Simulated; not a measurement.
Related calculations, starting from ZnSe (Stilleite).

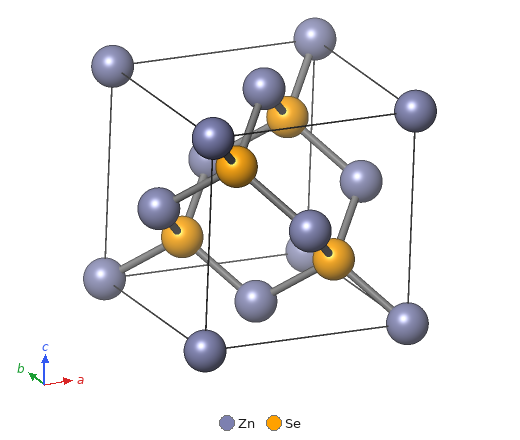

The structure (zinc blue, selenium orange). Bonds to atoms that aren't drawn are left out. Some periodic images of atoms are drawn too.

It takes space group F-43m (No. 216, cubic). Conventional cell: a = 5.668 Å, b = 5.668 Å, c = 5.668 Å, α = 90.00°, β = 90.00°, γ = 90.00°. Zn has 4 Se at 2.45 Å nearest. Nearest to Se lie 4 Zn at 2.45 Å. Farther neighbours and most contacts between anions are not listed.

```xyz
2
Lattice="0.0000 2.8338 2.8338 2.8338 0.0000 2.8338 2.8338 2.8338 0.0000" Properties=species:S:1:pos:R:3 pbc="T T T"
Zn    0.0000    0.0000    0.0000
Se    1.4169    1.4169    1.4169
```

The cell and positions come from the Crystallography Open Database and are kept as given unless a step says otherwise.

Gaps on one mesh (6×6×6 mesh, 189 empty bands, screening to 150 eV, PAW set soft_1 files) as the start is changed. Program: an electronic-structure code.

```
          run  U (eV)  start gap (eV)  G0W0 gap (eV)
          PBE       0           1.283          2.381
PBE+U(Zn-d,2)       2           1.331          2.409
PBE+U(Zn-d,5)       5           1.386          2.452
```

**Question.** Fit the last column against U by a straight line and predict the withheld run, PBE+U(Zn-d,3) (U = 3). How good is the prediction?

Least squares: the means are x = 2.333 and y = 2.414 eV; Σ(x − x̄)(y − ȳ) = 0.1817 and Σ(x − x̄)² = 12.67, so the slope is 0.01434.

G0W0: 2.380 +0.01434 x eV, with an r.m.s. residual of 0.000 eV. It predicts 2.423 eV; the run gave 2.423 eV, a miss of +0.000 eV, 0 % of the range of the series. The prediction is good.

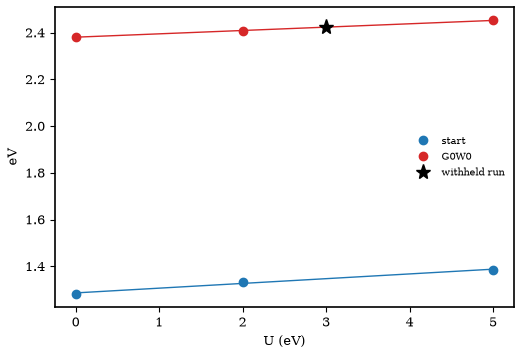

The fit and the withheld run.

The slopes are 0.020 (start) and 0.014 (G0W0) eV per unit.

Limits: not at the basis limit; no spin-orbit coupling.

Wall times in the study that this comes from, which may hold more runs than are used here (G0W0, ZnSe, 2 atoms, k-mesh 6×6×6, cutoff 420 eV, 189 empty bands, screening cutoff 150 eV, contour deformation), all on 1 × NVIDIA H100 80GB HBM3 (shared by up to 6 runs) with 3 threads of AMD EPYC 7R13 (Zen 3), shared host:

| level | runs | wall time |
| --- | --- | --- |
| PBE | 1 | 26 s |
| PBE+U | 3 | 17 to 27 s each |

[Paths, hosts, dates, memory and timing lines, banners, echoed tables and standing remarks are left out of the program output.]

[Logs are printed without paths, hosts, clocks, repeated set-up lines and the standing remarks that a program may print on its own settings, such as how far it seeks lower states.]

[Runs of the session that timed out or met a known fault of the program may be left out.]

[Cells called generated may have been cut or substituted from an entry of the Crystallography Open Database or the Materials Project.]

[Hosts, paths, dates, database ids (printed as entryN), source tags and the programs' standing remarks are cut or masked in the printed files.]
